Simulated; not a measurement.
## Single-point calculation, with input and output: Li$_{3}$Sn (charge +0.25)

- system: Li$_{3}$Sn (4 atoms in the cell, total charge +0.25)
- method: DFT LDA, scalar-relativistic, plane waves, PAW, no spin polarisation

The structure derives from a Materials Project entry. Figures and captions count atoms from 1; the log counts them from 0 in places.

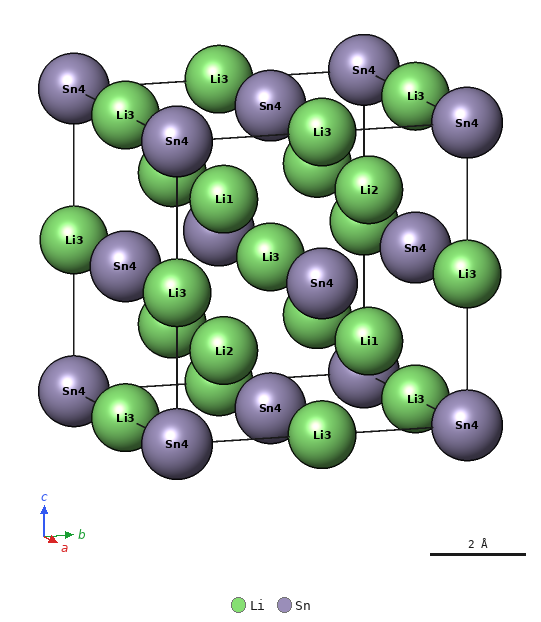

The structure as given in the input (spheres-only view of the cell 4 times as large as that of the calculation, set on its symmetry axes, seen slightly off an axis; atoms are numbered from 1 in the order of the input).

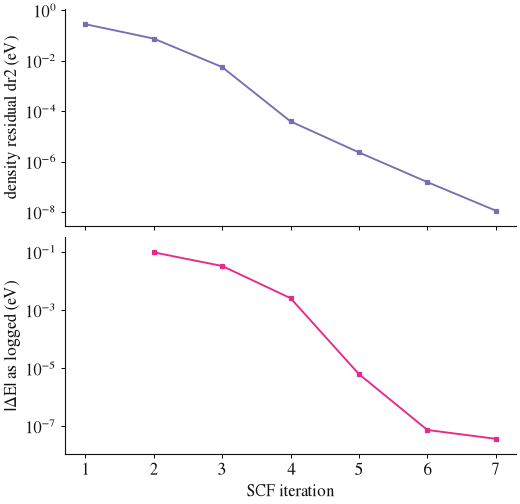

Convergence of the self-consistent field: density residual dr2 and size of the energy change against the SCF iteration. The residual falls at every step.

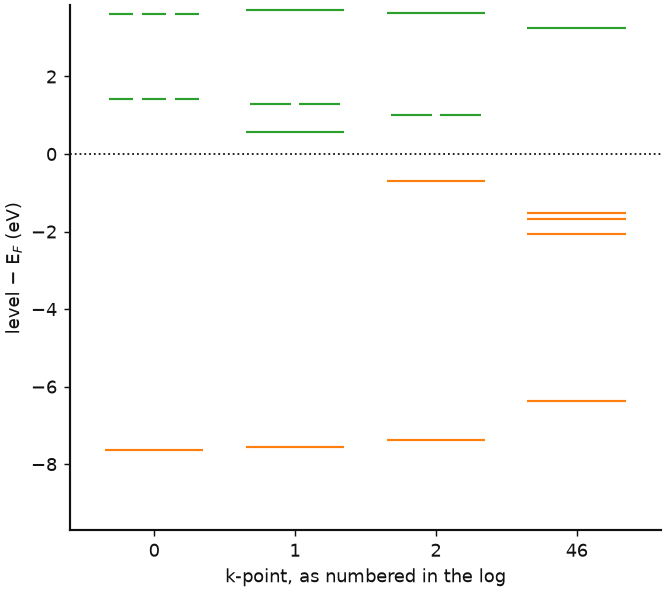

Kohn–Sham levels near the Fermi level (dotted) at the few k-points that the log prints; levels within 0.02 eV of each other stand side by side. The system is metallic on the full mesh.

The input and output of the run follow.

### The input
```yaml
crystal:
  lattice:
    - [0.0, 3.27187208, 3.27187208]
    - [3.27187208, 0.0, 3.27187208]
    - [3.27187208, 3.27187208, 0.0]
  atoms:
    - { symbol: Li, position: [0.25, 0.25, 0.25] }
    - { symbol: Li, position: [0.75, 0.75, 0.75] }
    - { symbol: Li, position: [0.5, 0.5, 0.5] }
    - { symbol: Sn, position: [0.0, 0.0, 0.0] }
total_charge: 0.25
basis:
  ecutwfc: 420
  fft_grid_basis: typed
kpoints:
  mp_grid: { grid: [10, 10, 10] }
hamiltonian:
  xc: lda
  pseudopotentials: { kind: paw }
scf:
  occupations: { method: gaussian, width: 0.05 }
output:
  forces: true
  stress: true
  eigenvalues: true
  bader: true
  write_density: true
  volumetric_format: npy
```

Launch command:
```bash
dft run input.yaml --threads 1 --pin off --max-ram 2560MiB --backend cpu --events-out ev --progress --plain --runs-dir out
```

### The program's output
```
Engine: dft, aarch64-unknown-linux-gnu
Pseudopotentials: kind: paw
Pseudopotential: Li, paw, valence charge 3, recommended cutoff 420 eV (normal), Li.paw
Pseudopotential: Sn, paw, valence charge 14, recommended cutoff 420 eV (normal), Sn.paw
Functional definition: SPW92
  exchange = slater_x
  correlation = pw_c
Crystal: 4 atoms, lattice volume = 70.052 Å³
Basis set: ecut = 420 eV, 1363 PW (Γ)
Bands: 16, of which v1, the nominal top of the filled ones, is band 11 counted from 1 (10 counted from 0)
Symmetry: 48 space group operations
Space group: Fm-3m (ITA 225), of the structure as read, at distance tolerance 4.1e-5 Å
k-points: 47 of 1000
Non-local potential: Li, projectors of the file, l = 0: 3, l = 1: 2, l = 2: 1
Non-local potential: Sn, projectors of the file, l = 0: 2, l = 1: 2, l = 2: 2, l = 3: 2
PAW form: soft (Blöchl's): semilocal exchange-correlation on the pseudo side does not see the compensation charge
PAW frozen core: Sn, regenerated for the run's functional, and the local potential with it (the file was generated under x = pbe(κ = 0.804, μ = 0.2195149727645171), c = pbe(β = 0.06672455060314922))
PAW one-centre angular grid: Li, 110 points (default); XC on 64 Gauss nodes
PAW one-centre angular grid: Sn, 590 points (default); XC on 64 Gauss nodes
Initial density: superposition of atomic densities (neutral atoms scaled as one to the charged cell's electrons: chi_scale 0, normalization atom), corrected by the library's trained network
Initial wavefunctions: pseudopotential atomic-orbital guess
Functional: x = slater, c = lda
SCF iter   1: F=—  HF=-6487.571525 eV  |F-HF|=—  |Δ(HF+E_count)|=         —  Δρ=1.56e-2  dr2=2.83e-1  ethr=1.77e-3  ⟨swp⟩=5.8  Hψ=3862  notcnv=0
preconditioner: auto → Kerker (q_TF=auto, 2.262 Å⁻¹)  [metal: Δε(μ)=0.039 eV  Ē_g=7.114 eV  σ=0.050 eV  W_gap=0.39  n_scr=14 (ndim 8)  ℏωp=11.5 eV  f_vac=0.000  D(μ)=2.18/eV (n_scr^D=14)]
SCF iter   2: F=—  HF=-6487.472782 eV  |F-HF|=—  |Δ(HF+E_count)|=   9.87e-2  Δρ=7.46e-3  dr2=7.60e-2  ethr=1.24e-3  ⟨swp⟩=3.0  Hψ=1703  notcnv=0  defer=22
SCF iter   3: F=—  HF=-6487.439236 eV  |F-HF|=—  |Δ(HF+E_count)|=   3.35e-2  Δρ=1.99e-3  dr2=5.67e-3  ethr=3.34e-4  ⟨swp⟩=3.2  Hψ=1329  notcnv=0  defer=22
SCF iter   4: F=—  HF=-6487.436623 eV  |F-HF|=—  |Δ(HF+E_count)|=   2.61e-3  Δρ=2.26e-4  dr2=3.98e-5  ethr=2.49e-5  ⟨swp⟩=3.0  Hψ=1315  notcnv=0  defer=22
SCF iter   5: F=—  HF=-6487.436617 eV  |F-HF|=—  |Δ(HF+E_count)|=   6.34e-6  Δρ=5.25e-5  dr2=2.35e-6  ethr=1.75e-7  ⟨swp⟩=2.1  Hψ=930  notcnv=0  defer=22
SCF iter   6: F=—  HF=-6487.436617 eV  |F-HF|=—  |Δ(HF+E_count)|=   7.54e-8  Δρ=1.18e-5  dr2=1.57e-7  ethr=1.03e-8  ⟨swp⟩=2.3  Hψ=1009  notcnv=0  defer=22
SCF iter   7: F=-6487.436617 eV  HF=-6487.436617 eV  |F-HF|=4.82e-9  |Δ(HF+E_count)|=   3.74e-8  Δρ=2.82e-6  dr2=1.16e-8  ethr=4.40e-10  ⟨swp⟩=7.5  Hψ=3169  notcnv=0
SCF 1 converged in 7 iterations: F = -6487.436617 eV  dr2 = 1.16e-8
  greatest PAW one-centre occupation: 1.000 electrons in one spin orbital (limit 2), on the Li atom at site 1 (counted from 0), in its partial waves of l = 0
SCF converged after 7 iterations
Free energy (F): -6487.436617 eV
Harris-Foulkes:  -6487.436617 eV  (|F-HF|=4.82e-9)
Internal energy: -6487.433734 eV  (E = F + TS)
E sigma→0 (E₀):  -6487.435176 eV
Entropy (-TS):   -0.002883 eV (-0.721 meV/atom)
Fermi energy:    4.809438 eV
--- Per-component energies (eV) ---
  E_band       = -383.046177
  E_kinetic    = 252.436489
  E_local      = -1472.291582  (includes V_loc(G=0)·N_el)
  E_nonlocal   = -127.155196
  E_hartree    = 746.161159
  E_xc         = -408.537296
  E_vxc        = -137.216040  (∫ρ·V_xc dr)
  E_paw        = -4051.245293  (= ΣΔE_a)
  E_vpaw       = -391.142026  (= ΣTr[D̂ρ^β])
  E_aug_tail   = 0.000034  (compensation charges beyond the density's cutoff)
  E_ewald      = -1427.226946
  E_core_change = 0.424898  (= ΣΔE_core)
  E_smearing   = -0.002883  (= −TS)
  E_closure    = 0.000000  (closes the sum)
  E_deformation_potential = 3.327735  (in the stress; not in F)
  Σ components = -6487.436617   (vs F -6487.436617, Δ=0.00e0)
--- Forces (eV/Å), atoms counted from 1 ---
  atom   1  Li     0.00000000     0.00000000    -0.00000000
  atom   2  Li     0.00000000    -0.00000000    -0.00000000
  atom   3  Li     0.00000000     0.00000000    -0.00000000
  atom   4  Sn    -0.00000000     0.00000000    -0.00000000
  max |Σ_I F_I| component: 6.48e-17 eV/Å
--- Stress (GPa, compression-positive) ---
        1.177875       0.000000      -0.000000
        0.000000       1.177875      -0.000000
        0.000000      -0.000000       1.177875
  P = ⅓ Tr σ = 1.1779 GPa (11.779 kbar)
--- Band table (eV; the first three rows and the last of 47) ---
  k-point 0: bands = ["-40.2863", "-39.7761", "-39.7666", "-15.6037", "-15.6037", "-15.6037", "-15.5827", "-15.5827", "-2.8188", "6.2296", "6.2296", "6.2296", "8.4336", "8.4336", "8.4336", "8.6960"]
  k-point 1: bands = ["-40.2862", "-39.7759", "-39.7668", "-15.6032", "-15.6032", "-15.6032", "-15.5827", "-15.5827", "-2.7562", "5.3840", "6.0903", "6.0903", "8.5245", "8.6746", "8.6746", "9.5329"]
  k-point 2: bands = ["-40.2860", "-39.7753", "-39.7675", "-15.6021", "-15.6021", "-15.6021", "-15.5827", "-15.5827", "-2.5774", "4.1016", "5.8278", "5.8278", "8.4434", "8.7299", "8.7299", "9.9774"]
  k-point 46: bands = ["-40.2852", "-39.7722", "-39.7712", "-15.6002", "-15.5976", "-15.5946", "-15.5846", "-15.5807", "-1.5551", "2.7564", "3.1246", "3.2845", "8.0674", "9.9195", "9.9243", "11.2994"]
--- Bader charges: 4 sites ---
  site symbol  charge [e]  shift [e]
     0     Li      0.8040     0.0008
     1     Li      0.8040     0.0008
     2     Li      0.8237     0.0001
     3     Sn     -2.1817     0.0017
  estimated error of the sums over rays = 2.2e-4 e
```

### Key numbers

| quantity | value |
| --- | --- |
| outcome | converged |
| space group (tolerance 0.01 Å) | Fm-3m (225) |
| electrons treated | 22.750 |
| free energy | −6487.4366 eV |
| Fermi energy | 4.809 eV |
| gap on the k-point mesh | none (metallic) |
| pressure | 1.18 GPa |
| largest force (length of the vector) | under 0.001 eV/Å |
| hardware | 1 thread of Arm Neoverse N1, 98 GiB of memory available, shared host |
| wall time | 38 s |
| peak memory | 0.33 GiB |
